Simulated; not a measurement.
# The substitutional impurity I_N in Li9S3N (Pm-3m) at charge +2

Wanted: the geometry of I_N at charge +2 in Li9S3N (Pm-3m), and the states that it brings. We take a cell of 104 host atoms with 1 N taken out and 1 I put in.

Main program and level: unnamed code; plane-wave PAW DFT, PBEsol and LDA; relaxation and single points of a defect supercell at fixed charge in a uniform background.

## (1) The structure

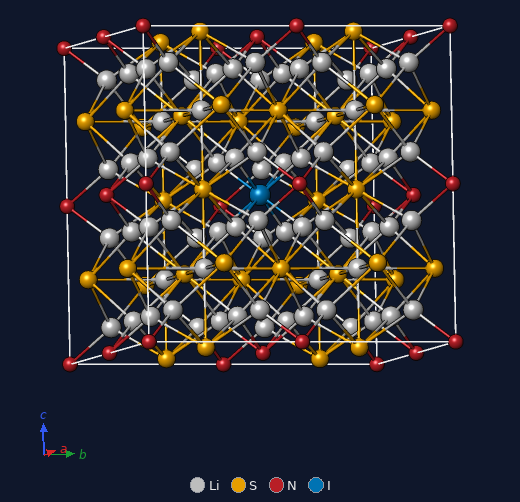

Start, viewed slightly off an axis; lithium light grey, sulfur orange, nitrogen red, iodine blue. Some periodic images of atoms are drawn too.

The cell holds 104 atoms: 72 Li, 24 S, 7 N and 1 I. Its edges and angles: a = 10.909 Å, b = 10.909 Å, c = 10.909 Å, α = 90.0°, β = 90.0°, γ = 90.0°. It derives from Li9S3N (space group Pm-3m). Nearest the centre at fractional (0.500, 0.500, 0.500): I104 at 0.00 Å, Li3 at 2.05 Å, Li27 at 2.05 Å, Li19 at 2.05 Å, Li60 at 2.05 Å, Li93 at 2.05 Å, Li69 at 2.05 Å, Li44 at 2.05 Å. The cell carries charge +2.

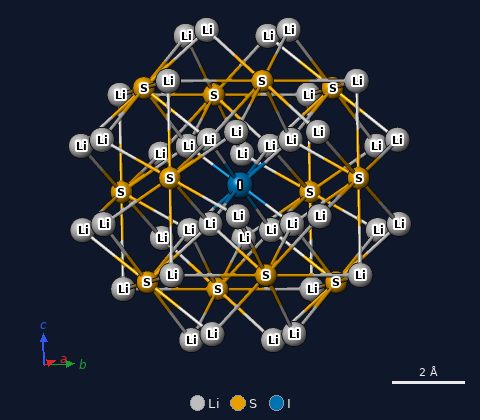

The atoms within 5 Å of the centre.

Known beforehand: the electronic dielectric constant, 4.54, and the static one, 11.18, from a response run on this crystal (DFPT, PBEsol) at that run's own cell.

The cell's shortest repeat is 10.9 Å.

## (2) Geometry, PBEsol

Each atom starts 0.05 Å or so off its site in a random direction: a symmetric start keeps its symmetry, and would miss off-centre moves and Jahn–Teller distortions. Forces are taken at one point at (¼, ¼, ¼). The cell holds 2 electrons fewer than the neutral one, with a uniform background that keeps it neutral on the whole.

The input, qp2.relax/input.yaml:

```yaml
crystal:
  lattice:
    - [10.90945604, 0.0, 0.0]
    - [0.0, 10.90945604, 0.0]
    - [0.0, 0.0, 10.90945604]
  atoms:
    - { symbol: Li, position: [0.39151863, 0.10848137, 0.39151863] }
    - { symbol: Li, position: [0.10848137, 0.10848137, 0.10848137] }
    - { symbol: Li, position: [0.39151863, 0.39151863, 0.39151863] }
    - { symbol: Li, position: [0.10848137, 0.39151863, 0.10848137] }
    - { symbol: Li, position: [0.39151863, 0.10848137, 0.10848137] }
    - { symbol: Li, position: [0.39151863, 0.39151863, 0.10848137] }
    - { symbol: Li, position: [0.25, 0.25, 0.25] }
    - { symbol: Li, position: [0.10848137, 0.39151863, 0.39151863] }
    - { symbol: Li, position: [0.10848137, 0.10848137, 0.39151863] }
    - { symbol: S, position: [0.25, 0.25, 0.0] }
    - { symbol: S, position: [0.0, 0.25, 0.25] }
    - { symbol: S, position: [0.25, 0.0, 0.25] }
    - { symbol: "N", position: [0.0, 0.0, 0.0] }
    - { symbol: Li, position: [0.39151863, 0.10848137, 0.89151863] }
    - { symbol: Li, position: [0.10848137, 0.10848137, 0.60848137] }
    - { symbol: Li, position: [0.39151863, 0.39151863, 0.89151863] }
    - { symbol: Li, position: [0.10848137, 0.39151863, 0.60848137] }
    - { symbol: Li, position: [0.39151863, 0.10848137, 0.60848137] }
    - { symbol: Li, position: [0.39151863, 0.39151863, 0.60848137] }
    - { symbol: Li, position: [0.25, 0.25, 0.75] }
    - { symbol: Li, position: [0.10848137, 0.39151863, 0.89151863] }
    - { symbol: Li, position: [0.10848137, 0.10848137, 0.89151863] }
    - { symbol: S, position: [0.25, 0.25, 0.5] }
    - { symbol: S, position: [0.0, 0.25, 0.75] }
    - { symbol: S, position: [0.25, 0.0, 0.75] }
    - { symbol: "N", position: [0.0, 0.0, 0.5] }
    - { symbol: Li, position: [0.39151863, 0.60848137, 0.39151863] }
    - { symbol: Li, position: [0.10848137, 0.60848137, 0.10848137] }
    - { symbol: Li, position: [0.39151863, 0.89151863, 0.39151863] }
    - { symbol: Li, position: [0.10848137, 0.89151863, 0.10848137] }
    - { symbol: Li, position: [0.39151863, 0.60848137, 0.10848137] }
    - { symbol: Li, position: [0.39151863, 0.89151863, 0.10848137] }
    - { symbol: Li, position: [0.25, 0.75, 0.25] }
    - { symbol: Li, position: [0.10848137, 0.89151863, 0.39151863] }
    - { symbol: Li, position: [0.10848137, 0.60848137, 0.39151863] }
    - { symbol: S, position: [0.25, 0.75, 0.0] }
    - { symbol: S, position: [0.0, 0.75, 0.25] }
    - { symbol: S, position: [0.25, 0.5, 0.25] }
    - { symbol: "N", position: [0.0, 0.5, 0.0] }
    - { symbol: Li, position: [0.39151863, 0.60848137, 0.89151863] }
    - { symbol: Li, position: [0.10848137, 0.60848137, 0.60848137] }
    - { symbol: Li, position: [0.39151863, 0.89151863, 0.89151863] }
    - { symbol: Li, position: [0.10848137, 0.89151863, 0.60848137] }
    - { symbol: Li, position: [0.39151863, 0.60848137, 0.60848137] }
    - { symbol: Li, position: [0.39151863, 0.89151863, 0.60848137] }
    - { symbol: Li, position: [0.25, 0.75, 0.75] }
    - { symbol: Li, position: [0.10848137, 0.89151863, 0.89151863] }
    - { symbol: Li, position: [0.10848137, 0.60848137, 0.89151863] }
    - { symbol: S, position: [0.25, 0.75, 0.5] }
    - { symbol: S, position: [0.0, 0.75, 0.75] }
    - { symbol: S, position: [0.25, 0.5, 0.75] }
    - { symbol: "N", position: [0.0, 0.5, 0.5] }
    - { symbol: Li, position: [0.89151863, 0.10848137, 0.39151863] }
    - { symbol: Li, position: [0.60848137, 0.10848137, 0.10848137] }
    - { symbol: Li, position: [0.89151863, 0.39151863, 0.39151863] }
    - { symbol: Li, position: [0.60848137, 0.39151863, 0.10848137] }
    - { symbol: Li, position: [0.89151863, 0.10848137, 0.10848137] }
    - { symbol: Li, position: [0.89151863, 0.39151863, 0.10848137] }
    - { symbol: Li, position: [0.75, 0.25, 0.25] }
    - { symbol: Li, position: [0.60848137, 0.39151863, 0.39151863] }
    - { symbol: Li, position: [0.60848137, 0.10848137, 0.39151863] }
    - { symbol: S, position: [0.75, 0.25, 0.0] }
    - { symbol: S, position: [0.5, 0.25, 0.25] }
    - { symbol: S, position: [0.75, 0.0, 0.25] }
    - { symbol: "N", position: [0.5, 0.0, 0.0] }
    - { symbol: Li, position: [0.89151863, 0.10848137, 0.89151863] }
    - { symbol: Li, position: [0.60848137, 0.10848137, 0.60848137] }
    - { symbol: Li, position: [0.89151863, 0.39151863, 0.89151863] }
    - { symbol: Li, position: [0.60848137, 0.39151863, 0.60848137] }
    - { symbol: Li, position: [0.89151863, 0.10848137, 0.60848137] }
    - { symbol: Li, position: [0.89151863, 0.39151863, 0.60848137] }
    - { symbol: Li, position: [0.75, 0.25, 0.75] }
    - { symbol: Li, position: [0.60848137, 0.39151863, 0.89151863] }
    - { symbol: Li, position: [0.60848137, 0.10848137, 0.89151863] }
    - { symbol: S, position: [0.75, 0.25, 0.5] }
    - { symbol: S, position: [0.5, 0.25, 0.75] }
    - { symbol: S, position: [0.75, 0.0, 0.75] }
    - { symbol: "N", position: [0.5, 0.0, 0.5] }
    - { symbol: Li, position: [0.89151863, 0.60848137, 0.39151863] }
    - { symbol: Li, position: [0.60848137, 0.60848137, 0.10848137] }
    - { symbol: Li, position: [0.89151863, 0.89151863, 0.39151863] }
    - { symbol: Li, position: [0.60848137, 0.89151863, 0.10848137] }
    - { symbol: Li, position: [0.89151863, 0.60848137, 0.10848137] }
    - { symbol: Li, position: [0.89151863, 0.89151863, 0.10848137] }
    - { symbol: Li, position: [0.75, 0.75, 0.25] }
    - { symbol: Li, position: [0.60848137, 0.89151863, 0.39151863] }
    - { symbol: Li, position: [0.60848137, 0.60848137, 0.39151863] }
    - { symbol: S, position: [0.75, 0.75, 0.0] }
    - { symbol: S, position: [0.5, 0.75, 0.25] }
    - { symbol: S, position: [0.75, 0.5, 0.25] }
    - { symbol: "N", position: [0.5, 0.5, 0.0] }
    - { symbol: Li, position: [0.89151863, 0.60848137, 0.89151863] }
    - { symbol: Li, position: [0.60848137, 0.60848137, 0.60848137] }
    - { symbol: Li, position: [0.89151863, 0.89151863, 0.89151863] }
    - { symbol: Li, position: [0.60848137, 0.89151863, 0.60848137] }
    - { symbol: Li, position: [0.89151863, 0.60848137, 0.60848137] }
    - { symbol: Li, position: [0.89151863, 0.89151863, 0.60848137] }
    - { symbol: Li, position: [0.75, 0.75, 0.75] }
    - { symbol: Li, position: [0.60848137, 0.89151863, 0.89151863] }
    - { symbol: Li, position: [0.60848137, 0.60848137, 0.89151863] }
    - { symbol: S, position: [0.75, 0.75, 0.5] }
    - { symbol: S, position: [0.5, 0.75, 0.75] }
    - { symbol: S, position: [0.75, 0.5, 0.75] }
    - { symbol: I, position: [0.5, 0.5, 0.5] }
  host:
    repeats: [2, 2, 2]
    atoms:
      - { symbol: Li, position: [0.78303726, 0.21696274, 0.78303726] }
      - { symbol: Li, position: [0.21696274, 0.21696274, 0.21696274] }
      # ... 11 more atoms of the perfect host
total_charge: 2
basis:
  ecutwfc: 420
  xc_grid: 2
hamiltonian:
  xc: pbesol
kpoints:
  mp_grid: { grid: [1, 1, 1], shift: [0.25, 0.25, 0.25] }
scf:
  occupations: { method: fixed }
  max_iter: 100
output:
  forces: true
  charged_corrections:
    epsilon: 4.54
    static_epsilon: 11.18
    defect_position: [0.5, 0.5, 0.5]
relax:
  f_tol: 0.02
  max_steps: 80
  random_displacement: { amplitude: 0.05, seed: 9117 }
checkpoint:
  write: "../qp2.relax.run"
  compress: false
  write_wavefunctions: true
  write_every: 100000
```

Launch:

```console
dft run input.yaml --threads 4 --pin off --max-ram 7536MiB --backend cpu --events-out ev --progress --plain --runs-dir out
```

Numbers of over 12 decimals in the logs are rounded to 6 here.

Log:

```text
[... repeated set-up lines and file paths are left out, and long positions are rounded to six places ...]
Engine: dft, x86_64-unknown-linux-gnu
Pseudopotentials: kind: paw
Pseudopotential: Li, paw, valence charge 3, recommended cutoff 420 eV (normal), Li.paw
Pseudopotential: S, paw, valence charge 6, recommended cutoff 420 eV (normal), S.paw
Pseudopotential: N, paw, valence charge 5, recommended cutoff 420 eV (normal), N.paw
Pseudopotential: I, paw, valence charge 17, recommended cutoff 420 eV (normal), I.paw
Functional definition: PBEsol
  exchange = pbesol_x
  correlation = pbesol_c
Crystal: 104 atoms, lattice volume = 1298.402 Å³
Basis set: ecut = 420 eV, 25413 PW (Γ), exchange–correlation on 150×150×150 points (8 copies of the dense FFT grid, shifted against one another)
Bands: 309, of which v1, the nominal top of the filled ones, is band 205 counted from 1 (204 counted from 0)
Symmetry: 1 space group operations
k-points: 1
Non-local potential: Li, projectors of the file, l = 0: 3, l = 1: 2, l = 2: 1
Non-local potential: S, projectors of the file, l = 0: 2, l = 1: 2, l = 2: 2
Non-local potential: N, projectors of the file, l = 0: 2, l = 1: 2, l = 2: 1
Non-local potential: I, projectors of the file, l = 0: 2, l = 1: 2, l = 2: 2, l = 3: 2
PAW form: soft (Blöchl's): semilocal exchange-correlation on the pseudo side does not see the compensation charge
PAW frozen core: S, regenerated for the run's functional, and the local potential with it (the file was generated under x = pbe(κ = 0.804, μ = 0.219515), c = pbe(β = 0.066725))
PAW frozen core: N, regenerated for the run's functional, and the local potential with it (the file was generated under x = pbe(κ = 0.804, μ = 0.219515), c = pbe(β = 0.066725))
PAW frozen core: I, regenerated for the run's functional, and the local potential with it (the file was generated under x = pbe(κ = 0.804, μ = 0.219515), c = pbe(β = 0.066725))
PAW one-centre angular grid: Li, 110 points (default); XC on 64 Gauss nodes
PAW one-centre angular grid: S, 110 points (default); XC on 64 Gauss nodes
PAW one-centre angular grid: N, 110 points (default); XC on 64 Gauss nodes
PAW one-centre angular grid: I, 590 points (default); XC on 64 Gauss nodes
Initial density: superposition of atomic densities (neutral atoms scaled as one to the charged cell's electrons: chi_scale 0, normalization atom), corrected by the library's trained network
Initial wavefunctions: pseudopotential atomic-orbital guess
Functional: x = pbesol(κ = 0.804, μ = 0.123457), c = pbesol(β = 0.046)
SCF iter   1: F=—  HF=-46045.477750 eV  |F-HF|=—  |Δ(HF+E_count)|=         —  Δρ=4.32e-3  dr2=3.90e-1  ethr=1.77e-3  ⟨swp⟩=7.0  Hψ=901  notcnv=0  defer=102
preconditioner: auto → Resta (q_TF=auto, 2.251 Å⁻¹)  ε∞=3.3  [insulator: Δε(μ)=1.570 eV  Ē_g=10.761 eV  n_scr=250 (ndim 8)  ℏωp=16.4 eV  f_vac=0.000  ε∞_Penn≈3.3]
SCF iter   2: F=—  HF=-46045.358287 eV  |F-HF|=—  |Δ(HF+E_count)|=   1.19e-1  Δρ=2.17e-3  dr2=9.74e-2  ethr=9.51e-5  ⟨swp⟩=2.0  Hψ=524  notcnv=0  defer=102
SCF iter   3: F=—  HF=-46045.328184 eV  |F-HF|=—  |Δ(HF+E_count)|=   3.01e-2  Δρ=1.28e-3  dr2=2.85e-2  ethr=2.38e-5  ⟨swp⟩=3.0  Hψ=419  notcnv=0  defer=102
SCF iter   4: F=—  HF=-46045.322939 eV  |F-HF|=—  |Δ(HF+E_count)|=   5.25e-3  Δρ=5.12e-4  dr2=4.73e-3  ethr=6.96e-6  ⟨swp⟩=2.0  Hψ=318  notcnv=0  defer=102
SCF iter   5: F=—  HF=-46045.321443 eV  |F-HF|=—  |Δ(HF+E_count)|=   1.50e-3  Δρ=1.02e-4  dr2=2.21e-4  ethr=1.15e-6  ⟨swp⟩=2.0  Hψ=412  notcnv=0  defer=102
SCF iter   6: F=—  HF=-46045.321436 eV  |F-HF|=—  |Δ(HF+E_count)|=   6.31e-6  Δρ=4.29e-5  dr2=3.21e-5  ethr=5.38e-8  ⟨swp⟩=2.0  Hψ=338  notcnv=0  defer=102
SCF iter   7: F=—  HF=-46045.321436 eV  |F-HF|=—  |Δ(HF+E_count)|=   2.89e-8  Δρ=2.64e-5  dr2=1.12e-5  ethr=2.44e-9  ⟨swp⟩=5.0  Hψ=830  notcnv=0
SCF iter   8: F=-46045.321435 eV  HF=-46045.321435 eV  |F-HF|=9.73e-8  |Δ(HF+E_count)|=   1.20e-6  Δρ=5.81e-6  dr2=5.54e-7  ethr=2.44e-9  ⟨swp⟩=4.0  Hψ=743  notcnv=0
SCF 1 converged in 8 iterations: F = -46045.321435 eV  dr2 = 5.54e-7
  greatest PAW one-centre occupation: 1.000 electrons in one spin orbital (limit 2), on the Li atom at site 68 (counted from 0), in its partial waves of l = 0
relax step   1: F+E_penalty+E_count = -46045.32143493 eV  Δ(F+E_penalty+E_count) = +0.000e0 eV  max|allowed force component| = 4.102e0 eV/Å  Δτ_max = 0.0000 Å  (8 SCF iters, dr2 threshold 1.00e-5 eV, accepted)
[... the SCF cycles and remarks between the steps are left out from here to the last step ...]
relax step   2: F+E_penalty+E_count = -46052.01973644 eV  Δ(F+E_penalty+E_count) = -6.698e0 eV  max|allowed force component| = 1.887e0 eV/Å  Δτ_max = 0.1950 Å  (6 SCF iters, dr2 threshold 1.00e-4 eV, accepted)
relax step   3: F+E_penalty+E_count = -46054.78781880 eV  Δ(F+E_penalty+E_count) = -2.768e0 eV  max|allowed force component| = 5.182e-1 eV/Å  Δτ_max = 0.1949 Å  (6 SCF iters, dr2 threshold 1.00e-4 eV, accepted)
relax step   4: F+E_penalty+E_count = -46055.57718568 eV  Δ(F+E_penalty+E_count) = -7.894e-1 eV  max|allowed force component| = 9.976e-2 eV/Å  Δτ_max = 0.2000 Å  (7 SCF iters, dr2 threshold 2.02e-5 eV, accepted)
relax step   5: F+E_penalty+E_count = -46055.61721363 eV  Δ(F+E_penalty+E_count) = -4.003e-2 eV  max|allowed force component| = 3.794e-2 eV/Å  Δτ_max = 0.0423 Å  (7 SCF iters, dr2 threshold 6.22e-7 eV, accepted)
SCF iter   1: F=—  HF=-46055.621723 eV  |F-HF|=—  |Δ(HF+E_count)|=         —  Δρ=2.34e-4  dr2=1.19e-3  ethr=4.40e-6  ⟨swp⟩=5.0  Hψ=526  notcnv=0  defer=101
SCF iter   2: F=—  HF=-46055.621493 eV  |F-HF|=—  |Δ(HF+E_count)|=   2.30e-4  Δρ=1.22e-4  dr2=2.22e-4  ethr=2.90e-7  ⟨swp⟩=2.0  Hψ=420  notcnv=0  defer=101
SCF iter   3: F=—  HF=-46055.621478 eV  |F-HF|=—  |Δ(HF+E_count)|=   1.49e-5  Δρ=7.08e-5  dr2=7.99e-5  ethr=5.42e-8  ⟨swp⟩=2.0  Hψ=314  notcnv=0  defer=101
SCF iter   4: F=—  HF=-46055.620083 eV  |F-HF|=—  |Δ(HF+E_count)|=   1.39e-3  Δρ=1.56e-5  dr2=3.64e-6  ethr=1.95e-8  ⟨swp⟩=2.0  Hψ=411  notcnv=0  defer=101
SCF iter   5: F=—  HF=-46055.620083 eV  |F-HF|=—  |Δ(HF+E_count)|=   4.55e-7  Δρ=4.19e-6  dr2=2.13e-7  ethr=8.87e-10  ⟨swp⟩=2.0  Hψ=313  notcnv=0  defer=101
SCF iter   6: F=—  HF=-46055.620083 eV  |F-HF|=—  |Δ(HF+E_count)|=   6.59e-8  Δρ=3.29e-6  dr2=1.64e-7  ethr=2.44e-11  ⟨swp⟩=4.0  Hψ=821  notcnv=0
SCF iter   7: F=-46055.620083 eV  HF=-46055.620083 eV  |F-HF|=6.98e-10  |Δ(HF+E_count)|=   2.57e-8  Δρ=5.07e-7  dr2=3.04e-9  ethr=2.44e-11  ⟨swp⟩=2.0  Hψ=647  notcnv=0
SCF 6 converged in 7 iterations: F = -46055.620083 eV  dr2 = 3.04e-9
relax step   6: F+E_penalty+E_count = -46055.62008260 eV  Δ(F+E_penalty+E_count) = -2.869e-3 eV  max|allowed force component| = 5.893e-3 eV/Å  Δτ_max = 0.0059 Å  (7 SCF iters, accepted)
NSCF: frozen V_eff on 1 k-points
the band table was solved once a step of the walk had ended and its energy, with any forces and stress, was formed, with the checks that follow a solve (1483 applications of the Hamiltonian). They found nothing against the state; [...]
SCF converged after 7 iterations
Free energy (F): -46055.620083 eV
Harris-Foulkes:  -46055.620083 eV  (|F-HF|=6.98e-10)
Internal energy: -46055.620083 eV  (E = F + TS)
E sigma→0 (E₀):  -46055.620083 eV
Fermi energy:    3.949641 eV
--- Per-component energies (eV) ---
  E_band       = -6277.436857
  E_kinetic    = 5315.263585
  E_local      = -14633.450034  (includes V_loc(G=0)·N_el)
  E_nonlocal   = -1467.571546
  E_hartree    = 4915.960425
  E_xc         = -3660.090320
  E_vxc        = -3809.875139  (∫ρ·V_xc dr)
  E_paw        = -21027.270557  (= ΣΔE_a)
  E_vpaw       = -1513.727115  (= ΣTr[D̂ρ^β])
  E_aug_tail   = 0.001905  (compensation charges beyond the density's cutoff)
  E_ewald      = -15500.559158
  E_core_change = 2.095617  (= ΣΔE_core)
  E_smearing   = -0.000000  (= −TS)
  E_closure    = -0.000000  (closes the sum)
  E_deformation_potential = 28.621629  (in the stress; not in F)
  Σ components = -46055.620083   (vs F -46055.620083, Δ=0.00e0)
--- Forces (eV/Å), atoms counted from 1 ---
  atom   1  Li     0.00373918     0.00407617     0.00236621
  atom   2  Li     0.00177521     0.00318603     0.00063623
  atom   3  Li    -0.00259181    -0.00287434     0.00010269
  [... 15 atoms left out ...]
  atom  19  Li     0.00508503     0.00586500     0.00053019
  [... 7 atoms left out ...]
  atom  27  Li     0.00414165     0.00323361     0.00250791
  [... 16 atoms left out ...]
  atom  44  Li    -0.00324651    -0.00482127    -0.00205782
  [... 6 atoms left out ...]
  atom  51  S      0.00164914     0.00124231    -0.00135135
  [... 8 atoms left out ...]
  atom  60  Li     0.00374457     0.00415466     0.00226188
  [... 8 atoms left out ...]
  atom  69  Li    -0.00477120    -0.00388057    -0.00283128
  [... 17 atoms left out ...]
  atom  87  Li    -0.00538404    -0.00538261     0.00005110
  [... 5 atoms left out ...]
  atom  93  Li     0.00243882     0.00239098     0.00040239
  [... 10 atoms left out ...]
  atom 104  I     -0.00035167     0.00002083    -0.00027397
  max |Σ_I F_I| component: 7.88e-6 eV/Å
--- Charged-cell corrections in eV (Makov–Payne, q = +2.000 e, ε = 11.180) ---
  F (periodic)     = -46055.620083  (uncorrected; the corrections below are reported, never added to it)
  E_corr1          = +0.669949  (monopole, q²α_M/2εL)
  F Makov-Payne    = -46054.950134  (F + E_corr1; no measured alignment; for a localised charge, not one spread in a band: unchecked)
  no potential alignment in this run, which stands beside a crystal: run the host's input off dft write-host-input, and read the two finished runs by dft place-levels (neither reads a slab, a wire or a sheet, whose cell leaves a vacuum)
--- Band table (eV) ---
  k-point 0: bands = ["-41.9623", "-41.9615", "-41.9614", "-41.9475", [... 301 left out ...] "12.0257", "12.0589", "12.0594", "12.1437"]
--- Relaxed structure (6 steps of the walk, 6 accepted, 0 SCFs on fresh bases) ---
  F+E_penalty+E_count = -46055.62008260 eV   max|allowed force component| = 5.893e-3 eV/Å
  atoms:
    - { symbol: Li, position: [0.390350, 0.107270, 0.390963] }
    - { symbol: Li, position: [0.105457, 0.106190, 0.105931] }
    - { symbol: Li, position: [0.363751, 0.364667, 0.364241] }
    [... 15 atoms left out ...]
    - { symbol: Li, position: [0.363985, 0.364653, 0.635624] }
    [... 7 atoms left out ...]
    - { symbol: Li, position: [0.364006, 0.635937, 0.364438] }
    [... 16 atoms left out ...]
    - { symbol: Li, position: [0.363767, 0.635721, 0.635381] }
    [... 6 atoms left out ...]
    - { symbol: S, position: [0.245868, 0.500147, 0.753510] }
    [... 8 atoms left out ...]
    - { symbol: Li, position: [0.635029, 0.364699, 0.364439] }
    [... 8 atoms left out ...]
    - { symbol: Li, position: [0.635031, 0.364686, 0.635410] }
    [... 17 atoms left out ...]
    - { symbol: Li, position: [0.635040, 0.635743, 0.364222] }
    [... 5 atoms left out ...]
    - { symbol: Li, position: [0.635068, 0.635957, 0.635610] }
    [... 10 atoms left out ...]
    - { symbol: I, position: [0.499465, 0.500256, 0.499932] }
```

Run time: 78 s. Hardware: 4 threads of Intel Xeon Platinum 8223CL at 3.00GHz (Skylake/Cascade Lake), shared host; peak memory 2.4 GiB; 4.9 min of CPU time.

[end of part 1 of 2]

[Logs are printed without paths, hosts, clocks, repeated set-up lines and the standing remarks that a program may print on its own settings, such as how far it seeks lower states.]

[Hosts, paths, dates, database ids (printed as entryN), source tags and the programs' standing remarks are cut or masked in the printed files.]

[A defect's name tells the site on which it was built; relaxed atoms can leave that site.]

[For some hosts the program warned that the k-mesh of the response run may be too coarse for force constants and the static dielectric constant; such warnings are not shown here.]
